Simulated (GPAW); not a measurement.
# Band structure of BaHCl

BaHCl, tetragonal, space group P4/nmm (No. 129), a = 4.408 Å and c = 7.202 Å. The plot shows bands computed with LDA in GPAW (a plane-wave cutoff of 600 eV). Dots are the computed points. Zero is the top of the valence band.

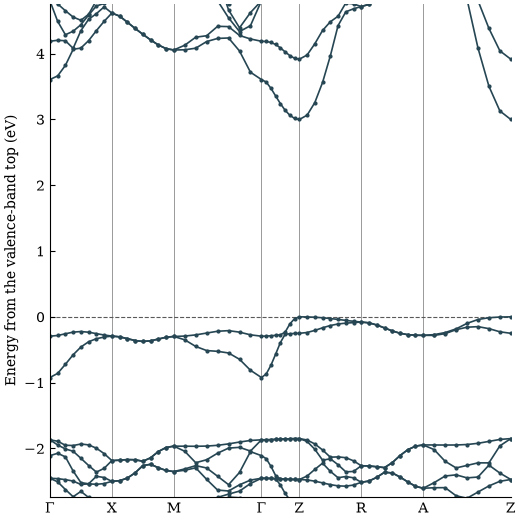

**Where on the path does the valence band peak?** At Z.

**Where is the bottom of the conduction band?** At Z.

**Is the gap on this path direct, and how large is it?** Direct, 3.00 eV.

Gaps from LDA tend to fall short of measured ones, often by a third or more. Spin–orbit coupling isn't included.

Measured cost of this study's runs, whether or not they are used above (GPAW, LDA, BaHCl, 6 atoms, cutoff 600 eV), all on 4 MPI ranks of Arm Neoverse V1, shared host:

| run | k-mesh | wall time |
| --- | --- | --- |
| SCF | 6×6×4 | 33 s |
| bands | – | 87 s |

Each time is that of one step. Some steps read the files of earlier runs, which need not all be listed here.
